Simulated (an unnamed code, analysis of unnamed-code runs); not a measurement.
# V_O in MgO (Fm-3m), charge 0, part 2 of 2

How does the lattice of MgO (Fm-3m) respond to V_O at charge 0, and which states lie at the filling edge? The model is a cell of 54 host atoms with 1 O taken out.

unnamed code; plane-wave PAW DFT, PBEsol; relaxation and single points of a defect supercell.

So far: The starting structure; Relaxing the atoms, PBEsol.

### 3. Single point on the relaxed structure

Level of this step: plane-wave PAW DFT, PBEsol; single point of a neutral defect supercell on the structure relaxed with PBEsol; PAW set soft_1 (unnamed code).

The relaxed structure is kept and the sampling changed to a 2×2×2 shifted mesh. This run also reports how far each state near the gap is spread.

The sampling is now a 2×2×2 shifted mesh.

The input, q0.point/input.yaml:

```yaml
crystal:
  checkpoint: "../q0.relax_smeared.run"
  host: checkpoint
basis:
  ecutwfc: 420
  xc_grid: 2
hamiltonian:
  xc: pbesol
  pseudopotentials: { kind: paw, paw: { folder: soft_1 }, xc_functional: pbe }
kpoints:
  mp_grid: { grid: [2, 2, 2], shift: [0.5, 0.5, 0.5] }
scf:
  occupations: { method: fermi_dirac, width: 0.01 }
  max_iter: 100
output:
  forces: true
  eigenvalues: true
  charged_corrections:
    epsilon: 3.24
    static_epsilon: 10.37
    defect_position: [0.5, 0.5, 0.5]
  eigenstates: { localisation: true }
  populations: true
  band_densities: [{ bands: [v1, v1] }, { bands: [c1, c1] }]
  write_density: true
  write_potential: true
  volumetric_format: npy
  elf: true
checkpoint:
  read: "../q0.relax_smeared.run"
  write: "../q0.point.run"
  compress: false
  write_wavefunctions: false
  write_every: 100000
```

Command:

```console
> dft run input.yaml --threads 4 --pin off --max-ram 11304MiB --backend cpu --events-out ev --progress --plain --runs-dir out
```

Numbers of over 12 decimals in the logs are rounded to 6 here.

Log:

```text
[...]
Warning: the atoms were moved onto the symmetric positions of the space group found under crystal.symmetry.tolerance 1.0e-5 (fractional; [...]
Warning: crystal.symmetry: narrowed to the stabiliser of the k-point mesh — unitary ops 48 → 12; [...]
Warning: checkpoint.read: the run can stay near the saved state's solution: 39 site(s) moved relative to the saved geometry (max |Δs| = 3.739e-6 fractional); [...]
crystal.checkpoint: the structure is that of <dir>, a `relax` run, at its step 5: its result, under pbesol at a charge of 0 e; 53 atoms read, 0 with a starting moment; crystal.structure_sha256 for this input is
[...]
Crystal: 53 atoms, lattice volume = 505.423 Å³
Basis set: ecut = 420 eV, 9841 PW (Γ), exchange–correlation on 120×120×120 points (8 copies of the dense FFT grid, shifted against one another)
Bands: 266, of which v1, the nominal top of the filled ones, is band 213 counted from 1 (212 counted from 0)
Symmetry: 1 space group operations
k-points: 4 of 8 (time reversal used)
[...]
iter 1 solved again at ethr=2.56e-5 eV; its pass at ethr=3.10e-3 eV (dr2=1.09e-1 eV) is discarded
[...]
SCF iter   7: F=-66283.527534 eV  HF=-66283.527534 eV  |F-HF|=4.38e-8  |Δ(HF+E_count)|=   2.68e-7  Δρ=4.29e-6  dr2=8.59e-8  ethr=2.35e-11  ⟨swp⟩=11.5  Hψ=8309  notcnv=0
SCF 1 converged in 7 iterations: F = -66283.527534 eV  dr2 = 8.59e-8
[...]
SCF converged after 7 iterations
Free energy (F): -66283.527534 eV
[...]
Internal energy: -66283.527534 eV  (E = F + TS)
E sigma→0 (E₀):  -66283.527534 eV
Fermi energy:    11.847514 eV
[...]
--- Forces (eV/Å), atoms counted from 1 ---
  atom   1  Mg     0.00000009     0.00000016     0.00000006
  atom   2  O      0.00182722     0.00182722     0.00182718
  [... 21 atoms left out ...]
  atom  24  O      0.00000015     0.05585436    -0.05585437
  [... 3 atoms left out ...]
  atom  28  Mg    -0.00025192    -0.00025164     0.20247241
  atom  29  O      0.05574786     0.05574794    -0.00053971
  [... 2 atoms left out ...]
  atom  32  Mg    -0.00025187     0.20247235    -0.00025167
  [... 1 atom left out ...]
  atom  34  Mg    -0.20247131     0.00025187     0.00025184
  [... 4 atoms left out ...]
  atom  39  O     -0.05585438     0.05585427     0.00000015
  [... 4 atoms left out ...]
  atom  44  Mg     0.20247127    -0.00025179    -0.00025186
  atom  45  O     -0.00053957     0.05574812     0.05574795
  atom  46  Mg     0.00025181    -0.20247209     0.00025173
  [... 3 atoms left out ...]
  atom  50  Mg     0.00025191     0.00025180    -0.20247236
  [... 3 atoms left out ...]
  max |Σ_I F_I| component: 2.85e-6 eV/Å
--- Band table (eV) ---
[...]
[... further k-points left out ...]
--- Löwdin populations: 53 sites ---
  site symbol       q [e]
     0     Mg      8.4703
     1      O      7.3793
  [... 21 atoms left out ...]
    23      O      7.3859
  [... 3 atoms left out ...]
    27     Mg      8.6166
    28      O      7.3857
  [... 2 atoms left out ...]
    31     Mg      8.6166
  [... 1 atom left out ...]
    33     Mg      8.6166
  [... 4 atoms left out ...]
    38      O      7.3859
  [... 4 atoms left out ...]
    43     Mg      8.6166
    44      O      7.3857
    45     Mg      8.6166
  [... 3 atoms left out ...]
    49     Mg      8.6166
  [... 3 atoms left out ...]
  spilling = 0.010331 (of n_electrons = 426.000000)
--- Band densities, each state counted as filled ---
  window                                       electrons  max residual (eV)  cut levels
  bands: [v1, v1]                               2.000000             1.3e-9           0
  bands: [c1, c1]                               2.000000             7.4e-5           0
```

Wall time 38 s (4 threads of Arm Neoverse V1, shared host); peak memory 2.6 GiB; 2.4 min of CPU time.

Under PBEsol at a 2×2×2 shifted mesh the largest force component on this structure is 0.20 eV/Å, so it isn't at rest in these settings.

States next to the filling edge at the first k-point, on the run's own zero (eigenstates.tsv). The participation number counts the atoms that a state is spread over, of 53; bands count from 0.

```csv
spin,band,energy (eV),occupation,participation,largest share on,share
both,207,7.219,2.00,23.2,O12,0.06
both,208,7.371,2.00,26.7,O2,0.06
both,209,7.371,2.00,26.7,O2,0.06
both,210,7.641,2.00,27.7,O20,0.04
both,211,7.641,2.00,27.7,O4,0.04
both,212,10.230,2.00,13.0,Mg28,0.11
both,213,13.174,0.00,51.6,O6,0.02
both,214,14.364,0.00,32.4,Mg28,0.05
both,215,14.673,0.00,18.3,Mg32,0.11
both,216,14.673,0.00,18.3,Mg34,0.11
both,217,15.289,0.00,48.4,O2,0.03
```

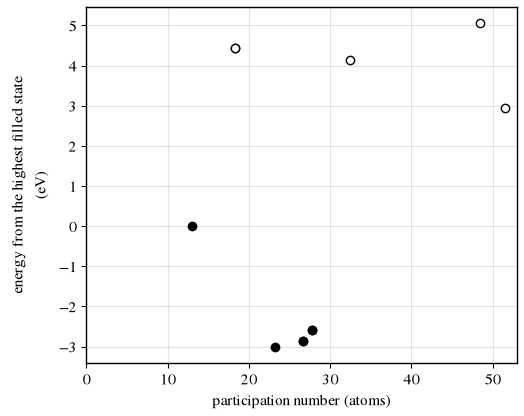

States next to the filling edge at the first k-point: energy against spread. Filled marks are occupied, open marks empty.

Under PBEsol at the first k-point of a 2×2×2 shifted mesh, the highest filled state is spread over 13 of 53 atoms, and the lowest empty one, 2.94 eV above it, is spread over 52 of 53 atoms.

Valence electrons by atom (Löwdin), nearest atoms first, with the excess over far atoms of the same element, which can also hold differences between inequivalent host sites (the log counts sites from 0):

```csv
atom,distance from the centre (Å),electrons,excess
Mg46,2.13,8.617,0.145
Mg34,2.13,8.617,0.145
Mg28,2.13,8.617,0.145
Mg50,2.13,8.617,0.145
Mg44,2.13,8.617,0.145
Mg32,2.13,8.617,0.145
O29,2.98,7.386,0.004
O45,2.98,7.386,0.004
```

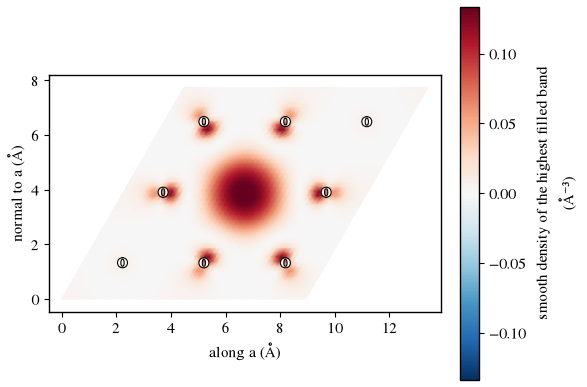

Smooth density of the highest filled band in the ac plane at fractional y = 0.500, through the centre, with atoms of O within 0.45 Å of it.

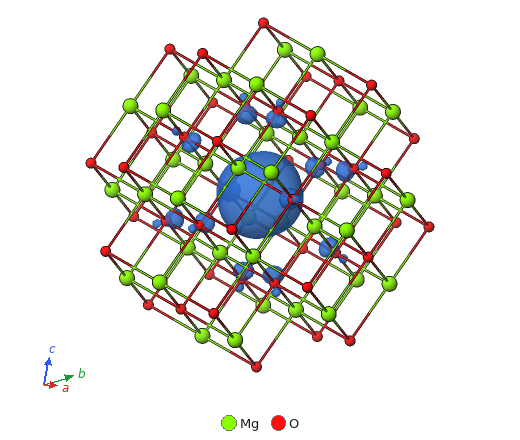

Surface of smooth density of the highest filled band = 0.055 Å⁻³, which holds about 50 % of the integral of its size. Atoms within 5.5 Å of the centre are drawn.

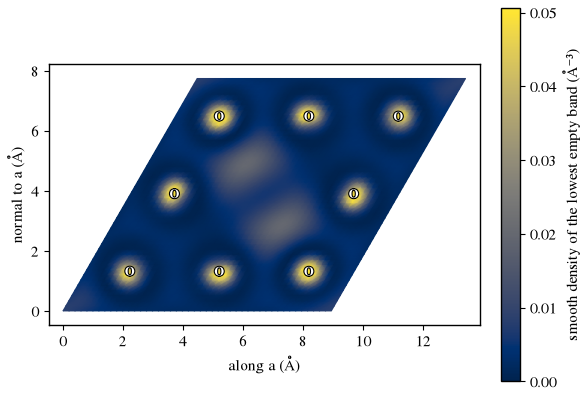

Smooth density of the lowest empty band in the ac plane at fractional y = 0.500, through the centre, with atoms of O within 0.45 Å of it.

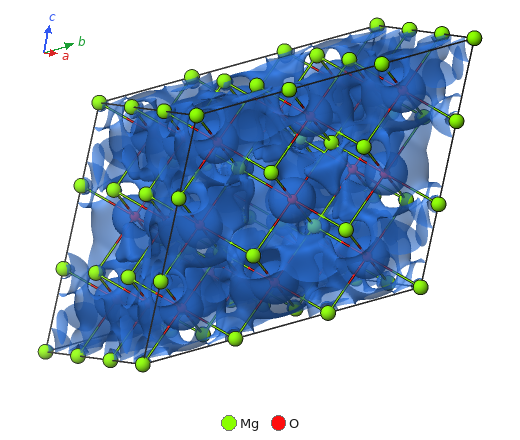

Surface of smooth density of the lowest empty band = 0.0033 Å⁻³, which holds about 70 % of the integral of its size. Bonds to atoms that aren't drawn are left out.

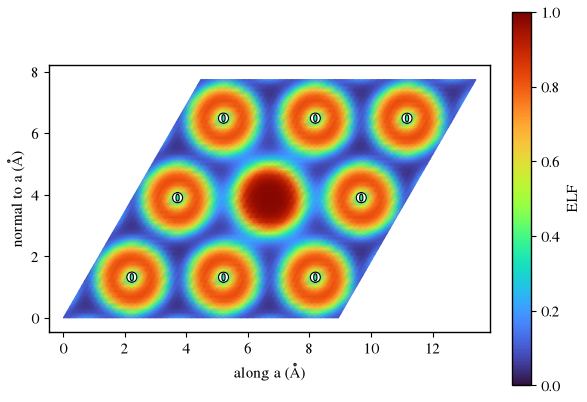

ELF in the ac plane at fractional y = 0.500, through the centre, with atoms of O within 0.45 Å of it. It is the smooth field of the valence electrons, not physical close to the nuclei.

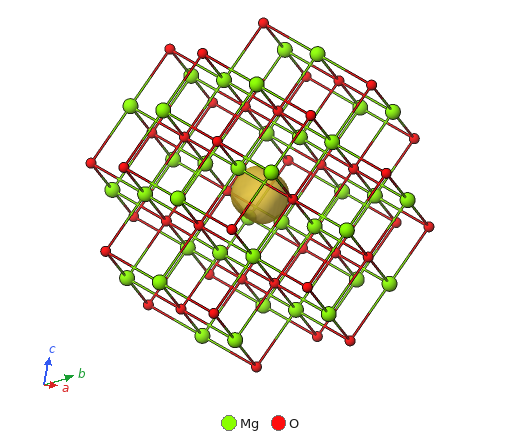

Surface of ELF = 0.85. Atoms within 5.5 Å of the centre are drawn.

From the caveats of place-levels on the PBEsol run of this state at a 2×2×2 shifted mesh, each cut to its opening words:

- charge 0: its alignment with the host at atomic sites is doubtful: the cell is too small to show whether the defect's potential has decayed: take a larger one

### 4. Outcome

- charge: 0
- total moment: none, the run has no spin polarisation
- energy gained in the first finished relaxation of this state as set up: 0.74 eV, from the randomly displaced start
- largest displacement from the ideal sites: 0.02 Å
- atoms nearest to the centre: Mg 2.13, Mg 2.13, Mg 2.13, Mg 2.13, Mg 2.13, Mg 2.13 Å
- highest filled state at the first k-point: spread over 13 of 53 atoms
- lowest empty state at the first k-point: 2.94 eV above it, spread over 52 of 53 atoms

At charge 0 the cell relaxes by 0.74 eV from its start (a figure that depends in part on that start) in its first finished relaxation; after the last one (PBEsol) atoms stand up to 0.02 Å from the ideal sites; at the first k-point the highest filled state is spread over 13 of 53 atoms and the lowest empty one lies 2.94 eV above it. place-levels (PBEsol) holds charge 0 at 0 μB, and puts (+1/0) at 2.58 eV above the valence top, with a gap of 4.62 eV. The energy fell by 0.737 eV from the randomly displaced start; against the sites as typed, Mg50 ends farthest off, by 0.02 Å. Limits: the images are only 8.9 Å apart; PBEsol makes the gap too small and tends to spread out bound carriers; force components of up to 0.20 eV/Å remain in a run at the final settings.

[Logs are printed without paths, hosts, clocks, repeated set-up lines and the standing remarks that a program may print on its own settings, such as how far it seeks lower states.]

[Hosts, paths, dates, database ids (printed as entryN), source tags and the programs' standing remarks are cut or masked in the printed files.]

[A defect's name tells the site on which it was built; relaxed atoms can leave that site.]

[For some hosts the program warned that the k-mesh of the response run may be too coarse for force constants and the static dielectric constant; such warnings are not shown here.]
